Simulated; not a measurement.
# Band gap of BN (P6_3/mmc) from density functionals to GW

Wanted: a ladder of band gaps for BN (P6_3/mmc), from density functionals to G0W0.

Program: an electronic-structure code. Level of theory: density functionals, hybrids and G0W0, plane waves, PAW. Results are calculated unless marked as measured.

**The experiments to reproduce.**

- Gap 5.98 eV: direct gap suggested from cathodoluminescence and absorption; cathodoluminescence and optical absorption; bulk crystal (high-quality single crystal, earlier work) (quoted in “Near band gap photoluminescence properties of hexagonal boron nitride”, 2008, arxiv:0804.2760).

Most raw output is cut from this account.

In doubt: masses and optical values from hybrid runs of this build are listed as unsure (step 10), which bears on the screening that GW takes from such a start.

## Step 1: The starting structure

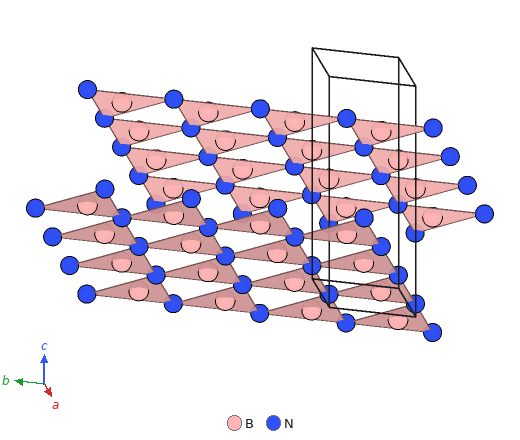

The cell as given, from a free direction (boron pink, nitrogen blue). 4×4×1 cells are drawn. Some periodic images of atoms are drawn too.

The cell and positions come from the Crystallography Open Database and are kept as given unless a step says otherwise. The default PAW set here is soft_2. Its files were made with PBE.

## Step 2: LDA on the 12×12×4 mesh

This step: DFT, LDA, plane waves, PAW.

Input file input.yaml:

```yaml
crystal:
  lattice:
    - [2.50399, 0.0, 0.0]
    - [-1.251995, 2.1685189508, 0.0]
    - [0.0, 0.0, 6.6612]
  atoms:
    - { symbol: B, position: [0.3333333333, 0.6666666667, 0.25] }
    - { symbol: B, position: [0.6666666667, 0.3333333333, 0.75] }
    - { symbol: "N", position: [0.3333333333, 0.6666666667, 0.75] }
    - { symbol: "N", position: [0.6666666667, 0.3333333333, 0.25] }
kpoints:
  mp_grid: { grid: [12, 12, 4] }
  band_path:
    path:
      - [0.0, 0.0, 0.0]
      - [0.5, 0.0, 0.0]
      - [0.33333333, 0.33333333, 0.0]
      - [0.0, 0.0, 0.5]
      - [0.5, 0.0, 0.5]
      - [0.33333333, 0.33333333, 0.5]
      - [0.299999997, 0.299999997, 0.0]
    npoints: 1
hamiltonian:
  xc: lda
scf:
  occupations: { method: fixed }
  n_extra_bands: 5
output:
  eigenvalues: true
```

On the command line:

```sh
dft run input.yaml --threads 2 --pin off --max-ram 92160MiB --backend cuda --events-out ev --progress --plain --runs-dir out --devices 1 --max-vram 13GiB  # rebuilt from the run's record
```

The job ended after 5.8 s (1 × NVIDIA H100 80GB HBM3 (shared by 6 runs) with 2 threads of AMD EPYC 7R13 (Zen 3), shared host; peak memory 0.84 GiB).

This step gave:

* gap: 4.052 eV
* valence top at: k = (0.300, 0.300, 0.000)
* conduction bottom at: M
* least direct gap: 4.507 eV

Over mesh and listed points the gap is 4.052 eV, from k = (0.300, 0.300, 0.000) to k = (0.500, 0.000, 0.000). The least direct gap found is 4.507 eV, at k = (0.333, 0.333, 0.500). On the 12×12×4 mesh alone the same run gives 4.097 eV, so that mesh misses an edge of LDA: 4.097 − 4.052 = +0.045 eV.

## Step 3: PBEsol on the 12×12×4 mesh

This step: DFT, PBEsol, plane waves, PAW.

Edit input.yaml of step 2 so:

```diff
@@ -23,3 +23,3 @@
 hamiltonian:
-  xc: lda
+  xc: pbesol
 scf:
```

Elapsed: 7.6 s, on 1 × NVIDIA H100 80GB HBM3 (shared by 6 runs) with 2 threads; peak memory 0.88 GiB; 3.6 s of CPU time.

Numbers from this step:

```
gap                  : 4.142 eV
valence top at       : k = (0.300, 0.300, 0.000)
conduction bottom at : M
least direct gap     : 4.587 eV
```

Over mesh and listed points the gap is 4.142 eV, from k = (0.300, 0.300, 0.000) to k = (0.500, 0.000, 0.000). The least direct gap found is 4.587 eV, at k = (0.333, 0.333, 0.500). On the 12×12×4 mesh alone the same run gives 4.185 eV, so that mesh misses an edge of PBEsol: 4.185 − 4.142 = +0.043 eV. PBEsol against LDA: 4.142 − 4.052 = +0.090 eV, with the same mesh, files and cutoff, and both edges at the same k points.

## Step 4: PBE on the 12×12×4 mesh

Levels along a band path and on the mesh show where this functional puts the band edges.

This step: DFT, PBE, plane waves, PAW.

Input file input.yaml:

```yaml
crystal:
  lattice:
    - [2.50399, 0.0, 0.0]
    - [-1.251995, 2.1685189508, 0.0]
    - [0.0, 0.0, 6.6612]
  atoms:
    - { symbol: B, position: [0.3333333333, 0.6666666667, 0.25] }
    - { symbol: B, position: [0.6666666667, 0.3333333333, 0.75] }
    - { symbol: "N", position: [0.3333333333, 0.6666666667, 0.75] }
    - { symbol: "N", position: [0.6666666667, 0.3333333333, 0.25] }
kpoints:
  mp_grid: { grid: [12, 12, 4] }
  band_path:
    path:
      - [[0.0, 0.0, 0.0], [0.5, 0.0, 0.0], [0.33333333, 0.33333333, 0.0], [0.0, 0.0, 0.0], [0.0, 0.0, 0.5], [0.5, 0.0, 0.5], [0.33333333, 0.33333333, 0.5], [0.0, 0.0, 0.5]]
      - [[0.5, 0.0, 0.5], [0.5, 0.0, 0.0]]
      - [[0.33333333, 0.33333333, 0.5], [0.33333333, 0.33333333, 0.0]]
    npoints: 10
hamiltonian:
  xc: pbe
scf:
  occupations: { method: fermi_dirac, width: 0.02 }
  n_extra_bands: 5
output:
  eigenvalues: true
  write_density: true
  write_potential: true
  elf: true
  volumetric_format: npy
```

Elapsed: 5 s, on 1 × NVIDIA H100 80GB HBM3 (shared by 6 runs) with 2 threads; peak memory 0.89 GiB.

This step gave:

```
gap                  : 4.248 eV
valence top at       : k = (0.300, 0.300, 0.000)
conduction bottom at : M
least direct gap     : 4.647 eV
```

Over mesh and path the gap is 4.248 eV, from k = (0.300, 0.300, 0.000) to k = (0.500, 0.000, 0.000). The least direct gap found is 4.647 eV, at k = (0.333, 0.333, 0.500). On the 12×12×4 mesh alone the same run gives 4.289 eV, so that mesh misses an edge of PBE: 4.289 − 4.248 = +0.041 eV. PBE against PBEsol: 4.248 − 4.142 = +0.106 eV, with the same mesh, files and cutoff, and both edges at the same k points.

## Step 5: r2SCAN on the 12×12×4 mesh

r2SCAN is a meta-GGA: it depends on the kinetic-energy density as well as on the density and its gradient.

This step: DFT, r2SCAN, plane waves, PAW.

input.yaml, the sections that differ from step 4:

```yaml
kpoints:
  mp_grid: { grid: [12, 12, 4] }
  band_path:
    path:
      - [0.0, 0.0, 0.0]
      - [0.5, 0.0, 0.0]
      - [0.33333333, 0.33333333, 0.0]
      - [0.0, 0.0, 0.5]
      - [0.5, 0.0, 0.5]
      - [0.33333333, 0.33333333, 0.5]
      - [0.299999997, 0.299999997, 0.0]
    npoints: 1
hamiltonian:
  xc: r2scan
scf:
  occupations: { method: fixed }
  n_extra_bands: 5
# crystal, output: as in step 4
```

Run time: 6.2 s. Hardware: 1 × NVIDIA H100 80GB HBM3 (shared by 6 runs) with 2 threads; peak memory 0.95 GiB.

This step gave:

| Item | Value |
| --- | --- |
| gap | 4.796 eV |
| valence top at | k = (0.300, 0.300, 0.000) |
| conduction bottom at | M |
| least direct gap | 5.281 eV |

Over mesh and listed points the gap is 4.796 eV, from k = (0.300, 0.300, 0.000) to k = (0.500, 0.000, 0.000). The least direct gap found is 5.281 eV, at k = (0.500, 0.000, 0.000). On the 12×12×4 mesh alone the same run gives 4.839 eV, so that mesh misses an edge of r2SCAN: 4.839 − 4.796 = +0.043 eV. r2SCAN against PBE: 4.796 − 4.248 = +0.548 eV. The runs also differ in plane-wave cutoff (420 eV and 500 eV), so how much of this comes from the functional alone is not known.

## Step 6: HSE06 on the 6×6×2 mesh

HSE06 mixes in a quarter of exact exchange at short range.

This step: DFT, HSE06, plane waves, PAW.

Edit input.yaml of step 5 so:

```diff
@@ -11,3 +11,3 @@
 kpoints:
-  mp_grid: { grid: [12, 12, 4] }
+  mp_grid: { grid: [6, 6, 2] }
   band_path:
@@ -23,3 +23,3 @@
 hamiltonian:
-  xc: r2scan
+  xc: hse06
 scf:
@@ -29,5 +29 @@
   eigenvalues: true
-  write_density: true
-  write_potential: true
-  elf: true
-  volumetric_format: npy
```

Run time: 11 s. Hardware: 1 × NVIDIA H100 80GB HBM3 (shared by 6 runs) with 2 threads; peak memory 1.1 GiB; 9.7 s of CPU time.

This step gave:

- gap: 5.554 eV
- valence top at: k = (0.300, 0.300, 0.000)
- conduction bottom at: M
- least direct gap: 6.056 eV
- exact-exchange fraction: 0.25

Over mesh and listed points the gap is 5.554 eV, from k = (0.300, 0.300, 0.000) to k = (0.500, 0.000, 0.000). The least direct gap found is 6.056 eV, at k = (0.333, 0.333, 0.500). On the 6×6×2 mesh alone the same run gives 5.598 eV, so that mesh misses an edge of HSE06: 5.598 − 5.554 = +0.044 eV. HSE06 against PBE: 5.554 − 4.248 = +1.306 eV. The runs also differ in mesh (12×12×4 and 6×6×2), so how much of this comes from the functional alone is not known.

## Step 7: PBE0 on the 6×6×2 mesh

PBE0 mixes in a quarter of exact exchange at all distances.

This step: DFT, PBE0, plane waves, PAW.

Edit input.yaml of step 6 so:

```diff
@@ -23,3 +23,3 @@
 hamiltonian:
-  xc: hse06
+  xc: pbe0
 scf:
@@ -29 +29,5 @@
   eigenvalues: true
+  write_density: true
+  write_potential: true
+  elf: true
+  volumetric_format: npy
```

Run time: 9.7 s. Hardware: 1 × NVIDIA H100 80GB HBM3 (shared by 6 runs) with 2 threads; peak memory 1.1 GiB.

Numbers from this step:

```
gap                     : 6.299 eV
valence top at          : k = (0.300, 0.300, 0.000)
conduction bottom at    : M
least direct gap        : 6.809 eV
exact-exchange fraction : 0.25
```

Over mesh and listed points the gap is 6.299 eV, from k = (0.300, 0.300, 0.000) to k = (0.500, 0.000, 0.000). The least direct gap found is 6.809 eV, at k = (0.333, 0.333, 0.500). On the 6×6×2 mesh alone the same run gives 6.345 eV, so that mesh misses an edge of PBE0: 6.345 − 6.299 = +0.046 eV. PBE0 against HSE06: 6.299 − 5.554 = +0.745 eV, with the same mesh, files and cutoff, and both edges at the same k points.

## Step 8: DDH-PBE0 on the 6×6×2 mesh

The input asks for a share of exact exchange of one over the crystal's ε∞, which the program works out first.

This step: DFT, dielectric-dependent PBE0 (fraction 1/eps_inf of PBE), plane waves, PAW.

Edit input.yaml of step 7 so:

```diff
@@ -10,2 +10,3 @@
     - { symbol: "N", position: [0.6666666667, 0.3333333333, 0.25] }
+  host: atoms
 kpoints:
@@ -23,3 +24,6 @@
 hamiltonian:
-  xc: pbe0
+  xc:
+    exchange: pbe
+    correlation: pbe
+    exx: { coeff: inverse_dielectric }
 scf:
@@ -29,5 +33 @@
   eigenvalues: true
-  write_density: true
-  write_potential: true
-  elf: true
-  volumetric_format: npy
```

Run time: 31 s. Hardware: 1 × NVIDIA H100 80GB HBM3 (shared by 6 runs) with 2 threads; peak memory 1.2 GiB; 14 s of CPU time.

Numbers from this step:

| Quantity | Value |
| --- | --- |
| gap | 6.273 eV |
| valence top at | k = (0.300, 0.300, 0.000) |
| conduction bottom at | M |
| least direct gap | 6.781 eV |
| exact-exchange fraction | 0.2469 |

Over mesh and listed points the gap is 6.273 eV, from k = (0.300, 0.300, 0.000) to k = (0.500, 0.000, 0.000). The least direct gap found is 6.781 eV, at k = (0.333, 0.333, 0.500). On the 6×6×2 mesh alone the same run gives 6.319 eV, so that mesh misses an edge of DDH-PBE0: 6.319 − 6.273 = +0.046 eV. DDH-PBE0 against PBE0: 6.273 − 6.299 = −0.026 eV, with the same mesh, files and cutoff, and both edges at the same k points.

## Step 9: G0W0@PBE, 9×9×2 mesh, 232 empty bands, screening to 200 eV

G0W0 replaces the xc potential by a self-energy built once from the orbitals of the start. Levels are corrected in the window of bands that the input names, at points of the mesh.

This step: G0W0 on PBE, plane waves, PAW.

Input file input.yaml:

```yaml
crystal:
  lattice:
    - [2.50399, 0.0, 0.0]
    - [-1.251995, 2.1685189508, 0.0]
    - [0.0, 0.0, 6.6612]
  atoms:
    - { symbol: B, position: [0.3333333333, 0.6666666667, 0.25] }
    - { symbol: B, position: [0.6666666667, 0.3333333333, 0.75] }
    - { symbol: "N", position: [0.3333333333, 0.6666666667, 0.75] }
    - { symbol: "N", position: [0.6666666667, 0.3333333333, 0.25] }
kpoints:
  mp_grid: { grid: [9, 9, 2] }
hamiltonian:
  xc: pbe
scf:
  occupations: { method: fixed }
gw:
  n_empty_bands: 232
  ecut_chi: 200.0
  qp_bands: [v2, c2]
  qp_kpoints: band_edges
  screening: { model: contour_deformation }
```

Elapsed: 13 s, on 1 × NVIDIA H100 80GB HBM3 (shared by 6 runs) with 2 threads; peak memory 1.3 GiB; 13 s of CPU time.

Numbers from this step:

- bands summed: 240
- RPA ε∞ on this mesh (eigenvalues): 2.518, 4.526, 4.526
- plane waves in the screening matrix: 225
- G0W0 gap over the corrected points: 6.057 eV
- k of the valence top: 0.3333, 0.3333, -0.5
- k of the conduction bottom: 0.1111, 0.4444, 0
- starting gap on the mesh: 4.404 eV
- Z at the valence top: 0.7804
- Z at the conduction bottom: 0.8171
- least direct G0W0 gap over the corrected points: 6.391 eV

Over 12 of 24 irreducible mesh points the G0W0 gap is 6.057 eV, from k = (0.333, 0.333, -0.500) to k = (0.111, 0.444, 0.000). The PBE gap of this run on the mesh is 4.404 eV. The two states that bound the G0W0 gap lie that far apart at the start, so the correction of the gap is 6.057 − 4.404 = +1.653 eV.

## Step 10: G0W0@HSE06, 9×9×2 mesh, 107 empty bands, screening to 120 eV

This step: G0W0 on HSE06, plane waves, PAW.

Edit input.yaml of step 9 so:

```diff
@@ -13,3 +13,3 @@
 hamiltonian:
-  xc: pbe
+  xc: hse06
 scf:
@@ -17,4 +17,4 @@
 gw:
-  n_empty_bands: 232
-  ecut_chi: 200.0
+  n_empty_bands: 107
+  ecut_chi: 120
   qp_bands: [v2, c2]
```

The job ended after 25 s (1 × NVIDIA H100 80GB HBM3 (shared by 6 runs) with 2 threads; peak memory 1.4 GiB; 31 s of CPU time).

Numbers from this step:

```yaml
bands_summed: 115
rpa_eps_infinity_on_this_mesh_eigenvalues: 2.309, 3.766, 3.766
plane_waves_in_the_screening_matrix: 107
g0w0_gap_over_the_corrected_points: 6.537 eV
k_of_the_valence_top: 0.3333, 0.3333, -0.5
k_of_the_conduction_bottom: 0.1111, 0.4444, 0
starting_gap_on_the_mesh: 5.738 eV
z_at_the_valence_top: 0.8147
z_at_the_conduction_bottom: 0.8452
least_direct_g0w0_gap_over_the_corrected_points: 6.886 eV
```

Over 12 of 24 irreducible mesh points the G0W0 gap is 6.537 eV, from k = (0.333, 0.333, -0.500) to k = (0.111, 0.444, 0.000). The HSE06 gap of this run on the mesh is 5.738 eV. The two states that bound the G0W0 gap lie that far apart at the start, so the correction of the gap is 6.537 − 5.738 = +0.799 eV. G0W0@HSE06 against G0W0@PBE with 115 bands (a further run, in the table below): 6.537 − 5.909 = +0.628 eV, with the same mesh, files and cutoffs, and both edges at the same k points.

## Step 11: G0W0@r2SCAN, 9×9×2 mesh, 107 empty bands, screening to 120 eV

This step: G0W0 on r2SCAN, plane waves, PAW.

Edit input.yaml of step 10 so:

```diff
@@ -13,3 +13,3 @@
 hamiltonian:
-  xc: hse06
+  xc: r2scan
 scf:
```

Elapsed: 21 s, on 1 × NVIDIA H100 80GB HBM3 (shared by 6 runs) with 2 threads; peak memory 1.2 GiB; 17 s of CPU time.

This step gave:

```yaml
bands_summed: 115
rpa_eps_infinity_on_this_mesh_eigenvalues: 2.439, 4.132, 4.132
plane_waves_in_the_screening_matrix: 107
g0w0_gap_over_the_corrected_points: 6.164 eV
k_of_the_valence_top: 0.3333, 0.3333, -0.5
k_of_the_conduction_bottom: 0.1111, 0.4444, 0
starting_gap_on_the_mesh: 4.976 eV
z_at_the_valence_top: 0.7990
z_at_the_conduction_bottom: 0.8323
least_direct_g0w0_gap_over_the_corrected_points: 6.509 eV
```

Over 11 of 24 irreducible mesh points the G0W0 gap is 6.164 eV, from k = (0.333, 0.333, -0.500) to k = (0.111, 0.444, 0.000). The r2SCAN gap of this run on the mesh is 4.976 eV. The two states that bound the G0W0 gap lie that far apart at the start, so the correction of the gap is 6.164 − 4.976 = +1.188 eV. G0W0@r2SCAN against G0W0@HSE06 with 115 bands: 6.164 − 6.537 = −0.373 eV. The runs also differ in plane-wave cutoff (420 eV and 500 eV), so how much of this comes from the start alone is not known.

(Continued in part 2 of 2.)

[Paths, hosts, dates, memory and timing lines, banners, echoed tables and standing remarks are left out of the program output.]

[Logs are printed without paths, hosts, clocks, repeated set-up lines and the standing remarks that a program may print on its own settings, such as how far it seeks lower states.]

[Runs of the session that timed out or met a known fault of the program may be left out.]

[Cells called generated may have been cut or substituted from an entry of the Crystallography Open Database or the Materials Project.]

[Hosts, paths, dates, database ids (printed as entryN), source tags and the programs' standing remarks are cut or masked in the printed files.]

[Where an RPA ε∞ is given, it is that of the G0W0 mesh and is not shown converged in it. Names of k-points follow the symmetry that the program found, which can be lower than the space group named. Band edges on a path are those of the sampled points; other points can move an edge, and change direct to indirect where valleys lie close.]

[Hybrid gaps are those of their k-mesh and are not shown converged in it.]
